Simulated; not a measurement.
## FePt: 7 runs along one coordinate

System: FePt (P4/mmm, 2 atoms in the cell).
Method: Kohn-Sham DFT of a periodic cell, PBEsol, all-electron LAPW, scalar-relativistic, spin-polarised.

The 7 runs differ only in the geometry, by an even scaling of the cell at fixed fractional positions. The structure derives from an entry of the Crystallography Open Database.

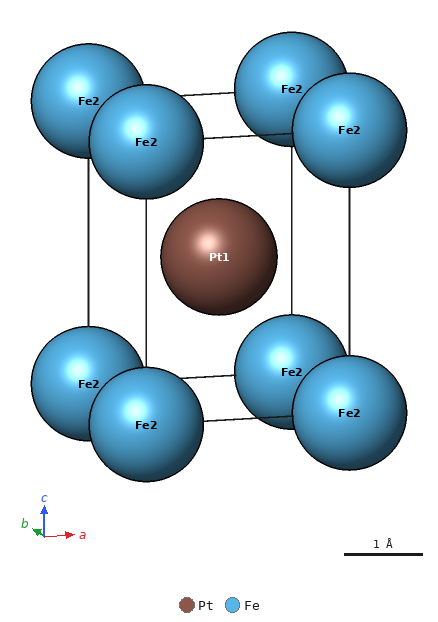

Figure 1. The structure of run 4 (spheres-only view of the cell of the calculation, seen slightly off an axis; atoms are numbered from 1 in the order of the input). An atom can appear more than once, as a periodic image.

### Input of run 4
```yaml
crystal:
  lattice:
    - [2.7235, 0.0, 0.0]
    - [0.0, 2.7235, 0.0]
    - [0.0, 0.0, 3.72]
  atoms:
    - { symbol: Pt, position: [0.5, 0.5, 0.5] }
    - { symbol: Fe, position: [0.0, 0.0, 0.0], spin: 3.0 }
kpoints:
  mp_grid: { grid: [10, 10, 7] }
scf:
  occupations: { method: fermi_dirac, width: 0.05 }
hamiltonian:
  xc: pbesol
  pseudopotentials: { kind: all_electron, lapw: { basis_error: 0.0005 } }
magnetization:
  spin_polarized: true
output:
  forces: true
  stress: true
  eigenvalues: true
```

Command:
```bash
dft run input.yaml --threads 2 --pin off --max-ram 6144MiB --backend cpu --events-out ev --progress --plain --runs-dir out
```

Lattice vectors (Å) and fractional positions of run 4:
```
   2.723500    0.000000    0.000000
   0.000000    2.723500    0.000000
   0.000000    0.000000    3.720000
Pt  0.500000  0.500000  0.500000
Fe  0.000000  0.000000  0.000000
```

Run 6 differs from it as follows:
```diff
-    - [2.7235, 0.0, 0.0]
-    - [0.0, 2.7235, 0.0]
-    - [0.0, 0.0, 3.72]
+    - [2.7593396363, 0.0, 0.0]
+    - [0.0, 2.7593396363, 0.0]
+    - [0.0, 0.0, 3.7689529822]
```

### Results, with one run withheld

| run | volume per atom (Å³) | free energy per atom, from the lowest run given (meV) | pressure (GPa) |
| --- | --- | --- | --- |
| 1 | 12.969 | 11.57 | 8.88 |
| 2 | 13.245 | 1.23 | 3.24 |
| 3 | 13.521 | 0.00 | −1.70 |
| 4 | 13.796 | 6.71 | −6.00 |
| 5 | 14.072 | 20.35 | −9.76 |
| 6 | 14.348 | ? | ? |
| 7 | 14.624 | 65.12 | −15.98 |

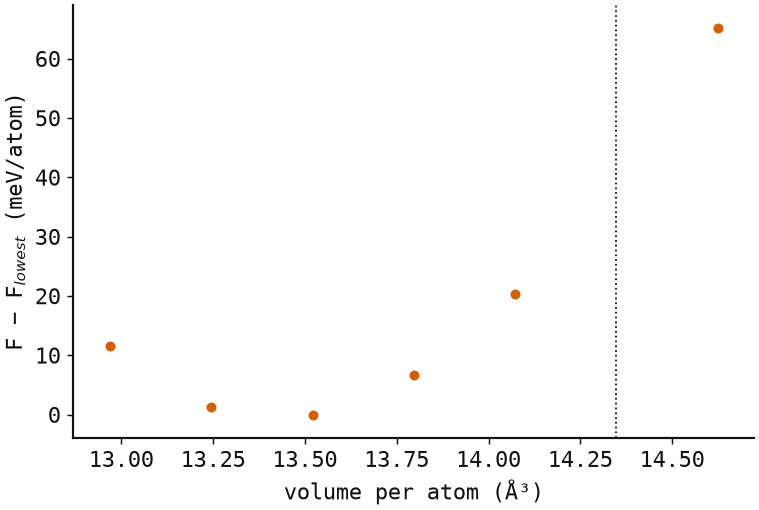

Figure 2. Free energy per atom of the runs given; the dotted line marks run 6.

Estimate the energy of run 6 from the others.

A cubic polynomial in V^(−2/3) (the Birch–Murnaghan form), fitted to the 6 runs given, misses them by at most 0.01 meV per atom. With x = V^(−2/3) − 0.17477 Å⁻², it reads F = 3.158 − 3198.1 x + 6.8676e+05 x² + 3.0838e+06 x³ (meV per atom). At run 6 it gives 40.09 meV per atom, and the run itself gives 40.06. The slope of the fit gives a pressure −dF/dV of −13.06 GPa there, and the run prints −13.06 GPa. The fit has its minimum at 13.422 Å³ per atom, where V d²F/dV² gives 236 GPa. Cell shape and fractional positions are held, so this is the stiffness under even scaling; the relaxed bulk modulus wasn't computed.

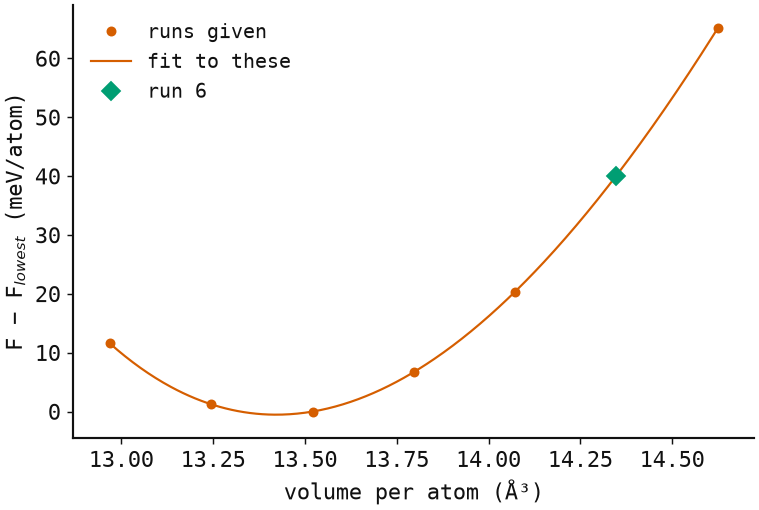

Figure 3. The fit and the withheld run.

### Output, shortened to warnings, some set-up lines, iterations and results (run 6)
```
Basis set: ecut = 293.76618955612815 eV, 335 PW (Γ), exchange–correlation at level 2
Symmetry: 16 space group operations
k-points: 84 of 700
Initial density: superposition of atomic densities (chi_scale 0.1, normalization cell)
[...]
SCF iter   1: F=—  HF=-535422.150270 eV  |F-HF|=—  |Δ(HF+E_count)|=         —  Δρ=5.08e-2 (↑2.65e-2 ↓5.08e-2)  dr2=3.40e0  dr2_m=5.22e-2  M=2.698 μB ∫|m|=2.760 μB  β_m=0.30  …
SCF iter   2: F=—  HF=-535421.024954 eV  |F-HF|=—  |Δ(HF+E_count)|=    1.13e0  Δρ=1.54e-2 (↑8.32e-3 ↓1.54e-2)  dr2=3.53e-2  dr2_m=2.91e-2  M=3.334 μB ∫|m|=3.415 μB  β_m=0.27  …
SCF iter   3: F=—  HF=-535420.959405 eV  |F-HF|=—  |Δ(HF+E_count)|=   6.55e-2  Δρ=1.15e-2 (↑6.25e-3 ↓1.15e-2)  dr2=6.78e-2  dr2_m=1.30e-2  M=3.267 μB ∫|m|=3.357 μB  β_m=0.63  …
SCF iter   4: F=—  HF=-535420.969876 eV  |F-HF|=—  |Δ(HF+E_count)|=         —  Δρ=6.20e-3 (↑3.33e-3 ↓6.20e-3)  dr2=1.33e-2  dr2_m=3.17e-3  M=3.365 μB ∫|m|=3.493 μB  β_m=0.63  …
SCF iter   5: F=—  HF=-535421.008528 eV  |F-HF|=—  |Δ(HF+E_count)|=   3.87e-2  Δρ=7.84e-3 (↑4.47e-3 ↓7.84e-3)  dr2=9.80e-2  dr2_m=8.82e-4  M=3.293 μB ∫|m|=3.434 μB  β_m=0.48  …
[... 5 lines ...]
SCF iter  11: F=—  HF=-535420.954159 eV  |F-HF|=—  |Δ(HF+E_count)|=   1.25e-6  Δρ=3.68e-5 (↑2.93e-5 ↓3.68e-5)  dr2=8.83e-7  dr2_m=3.94e-8  M=3.360 μB ∫|m|=3.515 μB  β_m=0.80  …
SCF iter  12: F=—  HF=-535420.954159 eV  |F-HF|=—  |Δ(HF+E_count)|=   1.26e-7  Δρ=7.93e-6 (↑7.25e-6 ↓7.93e-6)  dr2=1.02e-7  dr2_m=4.26e-10  M=3.360 μB ∫|m|=3.514 μB  β_m=0.90 …
SCF iter  13: F=—  HF=-535420.954159 eV  |F-HF|=—  |Δ(HF+E_count)|=   9.31e-9  Δρ=2.32e-6 (↑1.61e-6 ↓2.32e-6)  dr2=6.80e-9  dr2_m=1.52e-10  M=3.360 μB ∫|m|=3.514 μB  β_m=0.92 …
SCF iter  14: F=-535420.954159 eV  HF=-535420.954159 eV  |F-HF|=1.70e-8  |Δ(HF+E_count)|=  2.33e-10  Δρ=2.01e-6 (↑1.15e-6 ↓2.01e-6)  dr2=5.47e-9  dr2_m=8.71e-11  M=3.360 μB …
SCF 1 converged in 14 iterations: F = -535420.954159 eV  dr2 = 5.47e-9
SCF converged after 14 iterations
Magnetization: 3.3601 μB (30.6800 up, 27.3200 down)
Absolute magnetization: 3.5145 μB (∫|ρ↑−ρ↓|)
Spin contamination: 0.0860 ħ² per cell (⟨S²⟩ above its minimum at these occupations)
Per-site moments (μB) at R_I (Å): [(0.3778079388100082, 1.3796697975913144), (3.0352458078204787, 1.3329357838459057)]
Free energy (F): -535420.954159 eV
Harris-Foulkes:  -535420.954159 eV  (|F-HF|=1.70e-8)
Internal energy: -535420.942349 eV  (E = F + TS)
E sigma→0 (E₀):  -535420.948254 eV
Entropy (-TS):   -0.011810 eV (-5.905 meV/atom)
Fermi energy:    22.355730 eV
--- Per-component energies (eV) ---
  E_band       = -3734.922309
  E_kinetic    = 603747.143719
  E_xc         = -11043.018278
  E_electrostatic = -1128125.067791  (all electrons and nuclei)
  E_smearing   = -0.011810  (= −TS)
  E_closure    = 0.000000  (closes the sum)
  E_atoms      = -535403.881192  (free atoms, spherical and without spin; not in F)
  Σ components = -535420.954159   (vs F -535420.954159, Δ=0.00e0)
  Basis errors (estimates in eV, not in F): energy 1.1e-4 per atom: plane waves 8.2e-5 (4.2e-5 summed), levels above the bands 1.6e-102, relativity 9.7e-9, radial functions 2.4e-5, core shells 1.2e-7; eigenvalues (radial functions only) 6.0e-7; not estimated: angular momenta, meshes, grids; target …
--- Forces (eV/Å), atoms counted from 1 ---
  atom   1  Pt     0.00000000    -0.00000000    -0.00000000
  atom   2  Fe    -0.00000000     0.00000000     0.00000000
  max |Σ_I F_I| component: 4.14e-30 eV/Å
--- Stress (GPa, compression-positive) ---
      -13.299123      -0.000000      -0.000000
       -0.000000     -13.299123      -0.000000
       -0.000000      -0.000000     -12.583613
  P = ⅓ Tr σ = -13.0606 GPa (-130.606 kbar)
```

Notes: Spin–orbit coupling is left out, which matters for Pt.

Timing: 7 timed runs behind this (PBEsol single point; inputs of 2 atoms) took 75 to 80 s of wall time each (median 78 s), on 2 threads of Arm Neoverse N1. The hosts were shared, so the times are rough. The program was a development build.
